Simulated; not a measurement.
# CdS (F-43m): Cd_i (4-fold void), q = +2

Wanted: the geometry of Cd_i (4-fold void) at charge +2 in CdS (F-43m), and the states that it brings. We take a cell of 54 host atoms with 1 Cd put in.

Program: an electronic-structure code. Level of theory: plane-wave PAW DFT, r2SCAN; relaxation and single points of a defect supercell at fixed charge in a uniform background. Results are calculated unless marked as measured.

## (1) The structure

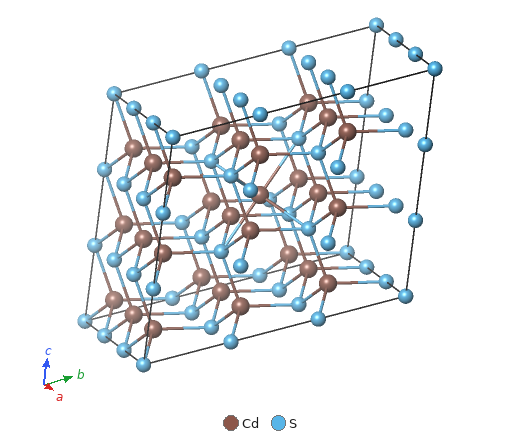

Start, viewed slightly off an axis; cadmium brown, sulfur blue. Bonds to atoms that aren't drawn are left out. Some periodic images of atoms are drawn too.

The cell holds 55 atoms: 28 Cd and 27 S. Its edges and angles: a = 12.471 Å, b = 12.471 Å, c = 12.471 Å, α = 60.0°, β = 60.0°, γ = 60.0°. It derives from CdS (space group F-43m). Nearest the centre at fractional (0.083, 0.750, 0.750): Cd55 at 0.00 Å, Cd17 at 2.55 Å, Cd13 at 2.55 Å, Cd5 at 2.55 Å, Cd35 at 2.55 Å, S52 at 2.94 Å, S48 at 2.94 Å, S54 at 2.94 Å. The cell carries charge +2.

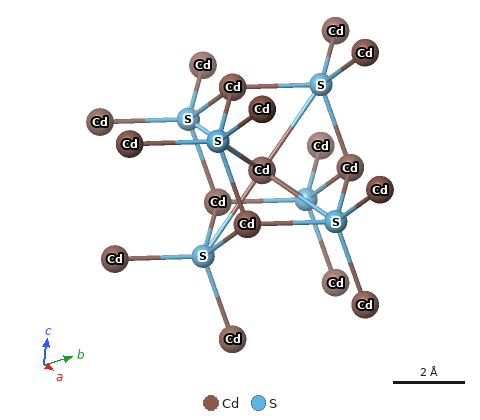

The atoms within 5 Å of the centre.

The host's dielectric constants go in as inputs: 6.49 for the electrons alone, 10.34 with the ions, computed on the host (DFPT, PBEsol, on the r2SCAN cell), and a cell off the functional's own equilibrium shifts the ionic part.

The cell's shortest repeat is 12.5 Å.

## (2) Geometry, r2SCAN

Each atom starts 0.05 Å or so off its site in a random direction: a symmetric start keeps its symmetry, and would miss off-centre moves and Jahn–Teller distortions. Forces are taken at one point at (¼, ¼, ¼). The cell holds 2 electrons fewer than the neutral one, with a uniform background that keeps it neutral on the whole.

Input file qp2.relax/input.yaml:

```yaml
crystal:
  lattice:
    - [0.0, 8.81802939, 8.81802939]
    - [8.81802939, 0.0, 8.81802939]
    - [8.81802939, 8.81802939, 0.0]
  atoms:
    - { symbol: Cd, position: [0.0, 0.0, 0.0] }
    - { symbol: S, position: [0.25, 0.25, 0.25] }
    - { symbol: Cd, position: [0.0, 0.0, 0.33333333] }
    - { symbol: S, position: [0.25, 0.25, 0.58333333] }
    - { symbol: Cd, position: [0.0, 0.0, 0.66666667] }
    - { symbol: S, position: [0.25, 0.25, 0.91666667] }
    - { symbol: Cd, position: [0.0, 0.33333333, 0.0] }
    - { symbol: S, position: [0.25, 0.58333333, 0.25] }
    - { symbol: Cd, position: [0.0, 0.33333333, 0.33333333] }
    - { symbol: S, position: [0.25, 0.58333333, 0.58333333] }
    - { symbol: Cd, position: [0.0, 0.33333333, 0.66666667] }
    - { symbol: S, position: [0.25, 0.58333333, 0.91666667] }
    - { symbol: Cd, position: [0.0, 0.66666667, 0.0] }
    - { symbol: S, position: [0.25, 0.91666667, 0.25] }
    - { symbol: Cd, position: [0.0, 0.66666667, 0.33333333] }
    - { symbol: S, position: [0.25, 0.91666667, 0.58333333] }
    - { symbol: Cd, position: [0.0, 0.66666667, 0.66666667] }
    - { symbol: S, position: [0.25, 0.91666667, 0.91666667] }
    - { symbol: Cd, position: [0.33333333, 0.0, 0.0] }
    - { symbol: S, position: [0.58333333, 0.25, 0.25] }
    - { symbol: Cd, position: [0.33333333, 0.0, 0.33333333] }
    - { symbol: S, position: [0.58333333, 0.25, 0.58333333] }
    - { symbol: Cd, position: [0.33333333, 0.0, 0.66666667] }
    - { symbol: S, position: [0.58333333, 0.25, 0.91666667] }
    - { symbol: Cd, position: [0.33333333, 0.33333333, 0.0] }
    - { symbol: S, position: [0.58333333, 0.58333333, 0.25] }
    - { symbol: Cd, position: [0.33333333, 0.33333333, 0.33333333] }
    - { symbol: S, position: [0.58333333, 0.58333333, 0.58333333] }
    - { symbol: Cd, position: [0.33333333, 0.33333333, 0.66666667] }
    - { symbol: S, position: [0.58333333, 0.58333333, 0.91666667] }
    - { symbol: Cd, position: [0.33333333, 0.66666667, 0.0] }
    - { symbol: S, position: [0.58333333, 0.91666667, 0.25] }
    - { symbol: Cd, position: [0.33333333, 0.66666667, 0.33333333] }
    - { symbol: S, position: [0.58333333, 0.91666667, 0.58333333] }
    - { symbol: Cd, position: [0.33333333, 0.66666667, 0.66666667] }
    - { symbol: S, position: [0.58333333, 0.91666667, 0.91666667] }
    - { symbol: Cd, position: [0.66666667, 0.0, 0.0] }
    - { symbol: S, position: [0.91666667, 0.25, 0.25] }
    - { symbol: Cd, position: [0.66666667, 0.0, 0.33333333] }
    - { symbol: S, position: [0.91666667, 0.25, 0.58333333] }
    - { symbol: Cd, position: [0.66666667, 0.0, 0.66666667] }
    - { symbol: S, position: [0.91666667, 0.25, 0.91666667] }
    - { symbol: Cd, position: [0.66666667, 0.33333333, 0.0] }
    - { symbol: S, position: [0.91666667, 0.58333333, 0.25] }
    - { symbol: Cd, position: [0.66666667, 0.33333333, 0.33333333] }
    - { symbol: S, position: [0.91666667, 0.58333333, 0.58333333] }
    - { symbol: Cd, position: [0.66666667, 0.33333333, 0.66666667] }
    - { symbol: S, position: [0.91666667, 0.58333333, 0.91666667] }
    - { symbol: Cd, position: [0.66666667, 0.66666667, 0.0] }
    - { symbol: S, position: [0.91666667, 0.91666667, 0.25] }
    - { symbol: Cd, position: [0.66666667, 0.66666667, 0.33333333] }
    - { symbol: S, position: [0.91666667, 0.91666667, 0.58333333] }
    - { symbol: Cd, position: [0.66666667, 0.66666667, 0.66666667] }
    - { symbol: S, position: [0.91666667, 0.91666667, 0.91666667] }
    - { symbol: Cd, position: [0.083333, 0.75, 0.75] }
  host:
    repeats: [3, 3, 3]
    atoms:
      - { symbol: Cd, position: [0.0, 0.0, 0.0] }
      - { symbol: S, position: [0.75, 0.75, 0.75] }
total_charge: 2
basis:
  ecutwfc: 500
  xc_grid: 2
hamiltonian:
  xc: r2scan
  pseudopotentials: { kind: paw, paw: { folder: soft_1 } }
kpoints:
  mp_grid: { grid: [1, 1, 1], shift: [0.25, 0.25, 0.25] }
scf:
  occupations: { method: fixed }
  max_iter: 80
output:
  forces: true
  charged_corrections:
    epsilon: 6.49
    static_epsilon: 10.34
    defect_position: [0.083333, 0.75, 0.75]
relax:
  f_tol: 0.02
  max_steps: 80
  random_displacement: { amplitude: 0.05, seed: 8019 }
checkpoint:
  write: "../qp2.relax.run"
  compress: false
  write_wavefunctions: true
  write_every: 100000
```

Started as:

```sh
> dft run input.yaml --threads 6 --pin off --max-ram 37683MiB --backend cuda --events-out ev --progress --plain --runs-dir out
```

Numbers of over 12 decimals in the logs are rounded to 6 here.

The program printed:

```text
[... repeated set-up lines and file paths are left out, and long positions are rounded to six places ...]
Engine: dft, x86_64-unknown-linux-gnu
Pseudopotentials: kind: paw
Pseudopotential: Cd, paw, valence charge 20, recommended cutoff 500 eV (meta_gga), soft_1/Cd.paw
Pseudopotential: S, paw, valence charge 6, recommended cutoff 500 eV (meta_gga), soft_1/S.paw
Functional definition: r2SCAN
  parameter k0 = 0.174
  parameter k1 = 0.065
  parameter a1 = 4.9479
  exchange = r2scan_x(k0 = k0, k1 = k1, a1 = a1)
  correlation = r2scan_c
device memory: the entry about to start is reckoned to put 6.4 GiB on a device that reports 78.6 GiB free
GPU FFT provider: cuFFT
GPU libraries: cuBLAS 13.8.2, cuFFT 12.4.0, cuSOLVER 12.3.4
Crystal: 55 atoms, lattice volume = 1371.338 Å³
Basis set: ecut = 500 eV, 34717 PW (Γ), exchange–correlation on 192×192×192 points (8 copies of the dense FFT grid, shifted against one another)
Bands: 432, of which v1, the nominal top of the filled ones, is band 360 counted from 1 (359 counted from 0)
Symmetry: 1 space group operations
k-points: 1
Non-local potential: Cd, projectors of the file, l = 0: 3, l = 1: 2, l = 2: 2, l = 3: 1
Non-local potential: S, projectors of the file, l = 0: 2, l = 1: 2, l = 2: 1
PAW form: soft (Blöchl's): semilocal exchange-correlation on the pseudo side does not see the compensation charge
PAW frozen core: Cd, regenerated for the run's functional (the file was generated under x = pbe(κ = 0.804, μ = 0.219515), c = pbe(β = 0.066725))
PAW frozen core: S, regenerated for the run's functional (the file was generated under x = pbe(κ = 0.804, μ = 0.219515), c = pbe(β = 0.066725))
PAW one-centre angular grid: Cd, 590 points (default); XC on 160 Gauss nodes
PAW one-centre angular grid: S, 302 points (default); XC on 160 Gauss nodes
Initial density: superposition of atomic densities (chi_scale 0.1, normalization cell, long waves kept (reshape's long-wave potential 0.14 eV rms))
Initial wavefunctions: pseudopotential atomic-orbital guess
GPU buffer pool allocated for 884736 grid points (all kernels)
GPU transforms: local potential: pruned to the plane-wave sphere, on 90×90×90; band sums: pruned to the plane-wave sphere, on 96×96×96
Functional: x = r2scan, c = r2scan; τ floored in thin density (d = 2e-4 eV/Å³)
iter 1 solved again at ethr=2.33e-3 eV; its pass at ethr=3.10e-3 eV (dr2=1.68e1 eV) is discarded
SCF iter   1: F=—  HF=-256023.534133 eV  |F-HF|=—  |Δ(HF+E_count)|=         —  Δρ=3.87e-2  dr2=1.69e1  dr2_τ=3.55e-1  ethr=2.33e-3  ⟨swp⟩=1.0  Hψ=1885  notcnv=0  defer=66
preconditioner: auto → Resta (q_TF=auto, 2.451 Å⁻¹)  ε∞=4.2  [insulator: Δε(μ)=1.259 eV  Ē_g=12.545 eV  n_scr=330 (ndim 8)  ℏωp=22.3 eV  f_vac=0.082  ε∞_Penn≈4.2]
SCF iter   2: F=—  HF=-256020.851591 eV  |F-HF|=—  |Δ(HF+E_count)|=    2.68e0  Δρ=1.65e-2  dr2=3.24e0  dr2_τ=3.50e-1  ethr=2.33e-3  ⟨swp⟩=2.0  Hψ=589  notcnv=0  defer=70
SCF iter   3: F=—  HF=-256021.441432 eV  |F-HF|=—  |Δ(HF+E_count)|=   5.90e-1  Δρ=6.24e-3  dr2=5.28e-1  dr2_τ=8.84e-3  ethr=4.50e-4  ⟨swp⟩=2.0  Hψ=492  notcnv=0  defer=70
SCF iter   4: F=—  HF=-256021.524101 eV  |F-HF|=—  |Δ(HF+E_count)|=   8.27e-2  Δρ=1.17e-3  dr2=1.80e-2  dr2_τ=6.32e-4  ethr=7.34e-5  ⟨swp⟩=2.0  Hψ=616  notcnv=0  defer=70
SCF iter   5: F=—  HF=-256021.539178 eV  |F-HF|=—  |Δ(HF+E_count)|=   1.51e-2  Δρ=3.02e-4  dr2=1.56e-3  dr2_τ=7.14e-5  ethr=2.50e-6  ⟨swp⟩=2.0  Hψ=616  notcnv=0  defer=70
SCF iter   6: F=—  HF=-256021.542967 eV  |F-HF|=—  |Δ(HF+E_count)|=   3.79e-3  Δρ=1.12e-4  dr2=1.57e-4  dr2_τ=9.19e-6  ethr=2.17e-7  ⟨swp⟩=2.0  Hψ=766  notcnv=0  defer=70
SCF iter   7: F=—  HF=-256021.542966 eV  |F-HF|=—  |Δ(HF+E_count)|=   1.29e-6  Δρ=3.86e-5  dr2=1.54e-5  dr2_τ=8.77e-7  ethr=2.18e-8  ⟨swp⟩=2.0  Hψ=726  notcnv=0  defer=70
SCF iter   8: F=-256021.542967 eV  HF=-256021.542967 eV  |F-HF|=2.77e-7  |Δ(HF+E_count)|=   1.56e-6  Δρ=1.02e-5  dr2=1.38e-6  dr2_τ=1.15e-7  ethr=1.39e-9  ⟨swp⟩=4.0  Hψ=1403  notcnv=0
SCF 1 converged in 8 iterations: F = -256021.542967 eV  dr2 = 1.38e-6
  greatest PAW one-centre occupation: 1.002 electrons in one spin orbital (limit 2), on the Cd atom at site 34 (counted from 0), in its partial waves of l = 0
relax step   1: F+E_penalty+E_count = -256021.54296747 eV  Δ(F+E_penalty+E_count) = +0.000e0 eV  max|allowed force component| = 2.205e0 eV/Å  Δτ_max = 0.0000 Å  (8 SCF iters, dr2 threshold 1.00e-5 eV, accepted)
[... the SCF cycles and remarks between the steps are left out from here to the last step ...]
relax step   2: F+E_penalty+E_count = -256023.34044654 eV  Δ(F+E_penalty+E_count) = -1.797e0 eV  max|allowed force component| = 4.990e-1 eV/Å  Δτ_max = 0.1985 Å  (6 SCF iters, dr2 threshold 1.00e-4 eV, accepted)
relax step   3: F+E_penalty+E_count = -256023.73077904 eV  Δ(F+E_penalty+E_count) = -3.903e-1 eV  max|allowed force component| = 1.813e-1 eV/Å  Δτ_max = 0.1519 Å  (7 SCF iters, dr2 threshold 1.56e-5 eV, accepted)
relax step   4: F+E_penalty+E_count = -256023.74389532 eV  Δ(F+E_penalty+E_count) = -1.312e-2 eV  max|allowed force component| = 6.803e-2 eV/Å  Δτ_max = 0.0434 Å  (7 SCF iters, dr2 threshold 2.05e-6 eV, accepted)
relax step   5: F+E_penalty+E_count = -256023.74818746 eV  Δ(F+E_penalty+E_count) = -4.292e-3 eV  max|allowed force component| = 3.821e-2 eV/Å  Δτ_max = 0.0339 Å  (7 SCF iters, dr2 threshold 6.11e-7 eV, accepted)
SCF iter   1: F=—  HF=-256023.650045 eV  |F-HF|=—  |Δ(HF+E_count)|=         —  Δρ=7.52e-4  dr2=5.74e-3  dr2_τ=1.53e-1  ethr=7.27e-6  ⟨swp⟩=5.0  Hψ=1019  notcnv=0  defer=70
SCF iter   2: F=—  HF=-256023.732297 eV  |F-HF|=—  |Δ(HF+E_count)|=   8.23e-2  Δρ=3.00e-4  dr2=5.33e-4  dr2_τ=1.22e-4  ethr=7.98e-7  ⟨swp⟩=3.0  Hψ=924  notcnv=0  defer=70
SCF iter   3: F=—  HF=-256023.731990 eV  |F-HF|=—  |Δ(HF+E_count)|=   3.07e-4  Δρ=1.62e-4  dr2=1.89e-4  dr2_τ=2.49e-5  ethr=7.41e-8  ⟨swp⟩=2.0  Hψ=650  notcnv=0  defer=70
SCF iter   4: F=—  HF=-256023.732296 eV  |F-HF|=—  |Δ(HF+E_count)|=   3.06e-4  Δρ=3.10e-5  dr2=2.01e-5  dr2_τ=3.81e-7  ethr=2.62e-8  ⟨swp⟩=2.0  Hψ=727  notcnv=0  defer=65
SCF iter   5: F=—  HF=-256023.751285 eV  |F-HF|=—  |Δ(HF+E_count)|=   1.90e-2  Δρ=1.29e-5  dr2=2.23e-6  dr2_τ=3.77e-8  ethr=2.79e-9  ⟨swp⟩=2.0  Hψ=687  notcnv=0  defer=65
SCF iter   6: F=—  HF=-256023.751285 eV  |F-HF|=—  |Δ(HF+E_count)|=   1.03e-7  Δρ=4.56e-6  dr2=2.63e-7  dr2_τ=1.16e-8  ethr=3.10e-10  ⟨swp⟩=2.0  Hψ=723  notcnv=0  defer=65
SCF iter   7: F=-256023.751285 eV  HF=-256023.751285 eV  |F-HF|=9.60e-10  |Δ(HF+E_count)|=   6.33e-8  Δρ=1.03e-6  dr2=1.99e-8  dr2_τ=7.62e-10  ethr=1.39e-11  ⟨swp⟩=5.0  Hψ=1403  notcnv=0
SCF 6 converged in 7 iterations: F = -256023.751285 eV  dr2 = 1.99e-8
relax step   6: F+E_penalty+E_count = -256023.75128532 eV  Δ(F+E_penalty+E_count) = -3.098e-3 eV  max|allowed force component| = 5.805e-3 eV/Å  Δτ_max = 0.0150 Å  (7 SCF iters, accepted)
NSCF: frozen V_eff on 1 k-points
the band table was solved once a step of the walk had ended and its energy, with any forces and stress, was formed, with the checks that follow a solve (2259 applications of the Hamiltonian). They found nothing against the state; [...]
iter 1 solved again at ethr=2.80e-12 eV; its pass at ethr=3.10e-3 eV (dr2=2.02e-8 eV) is discarded
SCF iter   1: F=—  HF=-256023.751285 eV  |F-HF|=—  |Δ(HF+E_count)|=         —  Δρ=1.03e-6  dr2=1.99e-8  dr2_τ=7.60e-10  ethr=2.80e-12  ⟨swp⟩=2.0  Hψ=1559  notcnv=0
SCF iter   2: F=-256023.751285 eV  HF=-256023.751285 eV  |F-HF|=9.02e-10  |Δ(HF+E_count)|=   1.08e-9  Δρ=6.22e-7  dr2=7.71e-9  dr2_τ=2.45e-10  ethr=2.76e-12  ⟨swp⟩=3.0  Hψ=938  notcnv=0
SCF 7 converged in 2 iterations: F = -256023.751285 eV  dr2 = 7.71e-9
NSCF: frozen V_eff on 1 k-points
the band table was solved once a step of the walk had ended and its energy, with any forces and stress, was formed, with the checks that follow a solve (1675 applications of the Hamiltonian). They found nothing against the state; [...]
SCF converged after 2 iterations
Free energy (F): -256023.751285 eV
Harris-Foulkes:  -256023.751285 eV  (|F-HF|=9.02e-10)
Internal energy: -256023.751285 eV  (E = F + TS)
E sigma→0 (E₀):  -256023.751285 eV
Fermi energy:    6.580802 eV
--- Per-component energies (eV) ---
  E_band       = -14967.445326
  E_kinetic    = 15160.921291
  E_local      = -113789.841727  (includes V_loc(G=0)·N_el)
  E_nonlocal   = 4327.469789
  E_hartree    = 51872.463818
  E_xc         = -6408.092153
  E_vxc        = -8440.889005  (∫ρ·V_xc dr)
  E_paw        = -132072.457685  (= ΣΔE_a)
  E_vpaw       = -16497.689443  (= ΣTr[D̂ρ^β])
  E_aug_tail   = 0.000396  (compensation charges beyond the density's cutoff)
  E_vtau       = 527.657030  (kinetic-family band-sum trace: ∫τ·v_τ [+ j·A + Jᵃ·Aᵃ] dr)
  E_ewald      = -75095.437900
  E_core_change = -18.777114  (= ΣΔE_core)
  E_smearing   = -0.000000  (= −TS)
  E_closure    = 0.000000  (closes the sum)
  E_deformation_potential = 25.553867  (in the stress; not in F)
  Σ components = -256023.751285   (vs F -256023.751285, Δ=0.00e0)
--- Forces (eV/Å), atoms counted from 1 ---
  atom   1  Cd     0.00176519     0.00102959     0.00230338
  atom   2  S     -0.00158162     0.00071263     0.00286529
  [... 2 atoms left out ...]
  atom   5  Cd    -0.00055950    -0.00182114    -0.00295330
  [... 4 atoms left out ...]
  atom  10  S     -0.00578588     0.00269961     0.00169114
  [... 1 atom left out ...]
  atom  12  S      0.00093242    -0.00027586     0.00060243
  atom  13  Cd     0.00173171    -0.00223067    -0.00322289
  [... 3 atoms left out ...]
  atom  17  Cd     0.00260173    -0.00229216     0.00026483
  [... 17 atoms left out ...]
  atom  35  Cd    -0.00258002    -0.00103516     0.00400339
  [... 12 atoms left out ...]
  atom  48  S      0.00195405     0.00531434    -0.00403714
  [... 3 atoms left out ...]
  atom  52  S      0.00020145    -0.00478148     0.00220326
  [... 1 atom left out ...]
  atom  54  S      0.00036460     0.00319723     0.00017434
  atom  55  Cd     0.00225198     0.00519045     0.00166548
  max |Σ_I F_I| component: 9.12e-4 eV/Å
--- Charged-cell corrections in eV (Makov–Payne, q = +2.000 e, ε = 10.340) ---
  F (periodic)     = -256023.751285  (uncorrected; the corrections below are reported, never added to it)
  E_corr1          = +0.724079  (monopole, q²α_M/2εL)
  F Makov-Payne    = -256023.027206  (F + E_corr1; no measured alignment; for a localised charge, not one spread in a band: unchecked)
  no potential alignment in this run, which stands beside a crystal: run the host's input off dft write-host-input, and read the two finished runs by dft place-levels (neither reads a slab, a wire or a sheet, whose cell leaves a vacuum)
--- Band table (eV) ---
  k-point 0: bands = ["-98.6219", "-97.8762", "-97.8733", "-97.8722", [... 424 left out ...] "14.2049", "14.2525", "14.2540", "14.3291"]
--- Relaxed structure (6 steps of the walk, 6 accepted, 0 SCFs on fresh bases) ---
  F+E_penalty+E_count = -256023.75128532 eV   max|allowed force component| = 5.805e-3 eV/Å
  atoms:
    - { symbol: Cd, position: [0.001809, -0.000376, -0.000554] }
    - { symbol: S, position: [0.252120, 0.249862, 0.249838] }
    [... 2 atoms left out ...]
    - { symbol: Cd, position: [-0.010982, 0.032534, 0.654980] }
    [... 4 atoms left out ...]
    - { symbol: S, position: [0.243919, 0.589253, 0.589151] }
    [... 1 atom left out ...]
    - { symbol: S, position: [0.244597, 0.589494, 0.911344] }
    - { symbol: Cd, position: [-0.010981, 0.655490, 0.031785] }
    [... 3 atoms left out ...]
    - { symbol: Cd, position: [-0.011217, 0.655163, 0.655160] }
    [... 17 atoms left out ...]
    - { symbol: Cd, position: [0.365008, 0.655365, 0.655834] }
    [... 12 atoms left out ...]
    - { symbol: S, position: [0.922591, 0.589272, 0.910454] }
    [... 3 atoms left out ...]
    - { symbol: S, position: [0.922627, 0.910740, 0.589111] }
    [... 1 atom left out ...]
    - { symbol: S, position: [0.923015, 0.911404, 0.910866] }
    - { symbol: Cd, position: [0.082576, 0.750318, 0.749384] }
```

The job ended after 11 s (1 × NVIDIA H100 80GB HBM3 with 6 threads of AMD EPYC 7R13 (Zen 3), shared host; peak memory 2.3 GiB).

Step by step:

| step | energy less that of the first step (eV) | largest force component (eV/Å) |
| --- | --- | --- |
| 1 | 0.0000 | 2.2052 |
| 2 | -1.7975 | 0.4990 |
| 3 | -2.1878 | 0.1813 |
| 4 | -2.2009 | 0.0680 |
| 5 | -2.2052 | 0.0382 |
| 6 | -2.2083 | 0.0058 |

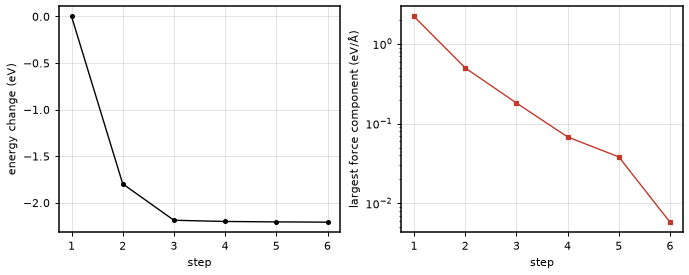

Energy and largest force along the relaxation.

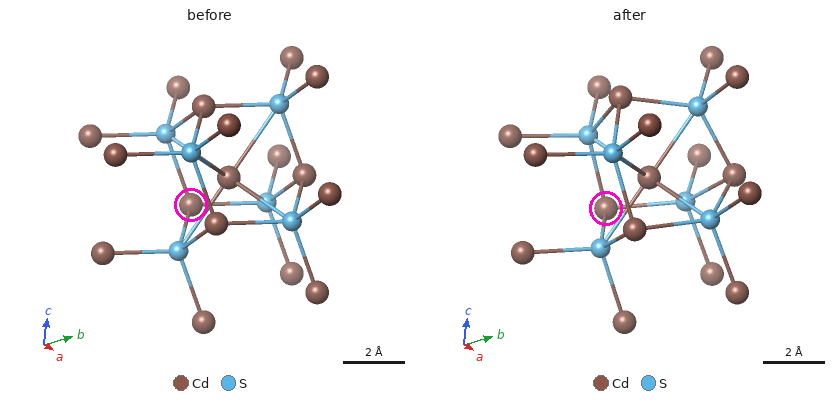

Before and after: the atoms that start within 5 Å of the centre. Cd17, which moves most, is ringed if it is among them.

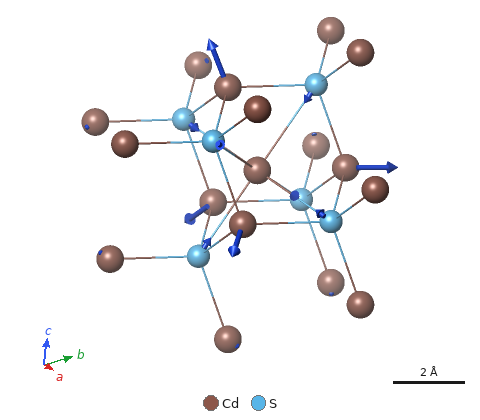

Displacements in the relaxation from the typed sites near the centre, exaggerated, the mean shift taken out; the longest in the cell stands for 0.35 Å.

The atoms that moved most (Å, from the sites as typed, ahead of the random displacement, the mean shift of all atoms taken out):

| atom | dx | dy | dz | length |
| --- | --- | --- | --- | --- |
| Cd17 | -0.205 | -0.202 | -0.204 | 0.353 |
| Cd5 | 0.181 | -0.202 | 0.186 | 0.329 |
| Cd13 | 0.179 | 0.181 | -0.199 | 0.323 |
| Cd35 | -0.198 | 0.182 | 0.176 | 0.321 |
| S46 | -0.117 | -0.119 | -0.118 | 0.205 |
| S40 | 0.109 | -0.098 | 0.110 | 0.183 |
| S44 | 0.108 | 0.105 | -0.095 | 0.178 |
| S28 | -0.093 | 0.105 | 0.106 | 0.176 |

The largest force component ends at 0.0058 eV/Å, within the tolerance of 0.02 eV/Å. The energy fell by 2.21 eV, counted from the randomly displaced start.

Neighbours of Cd55 at the end:

| atom | distance (Å) |
| --- | --- |
| S52 | 2.824 |
| S48 | 2.831 |
| S10 | 2.833 |
| S54 | 2.844 |
| S16 | 2.849 |
| S12 | 2.857 |
| Cd5 | 2.874 |
| Cd13 | 2.875 |
| Cd35 | 2.876 |
| Cd17 | 2.883 |

[end of part 1 of 2]

[Logs are printed without paths, hosts, clocks, repeated set-up lines and the standing remarks that a program may print on its own settings, such as how far it seeks lower states.]

[Hosts, paths, dates, database ids (printed as entryN), source tags and the programs' standing remarks are cut or masked in the printed files.]

[A defect's name tells the site on which it was built; relaxed atoms can leave that site.]

[For some hosts the program warned that the k-mesh of the response run may be too coarse for force constants and the static dielectric constant; such warnings are not shown here.]
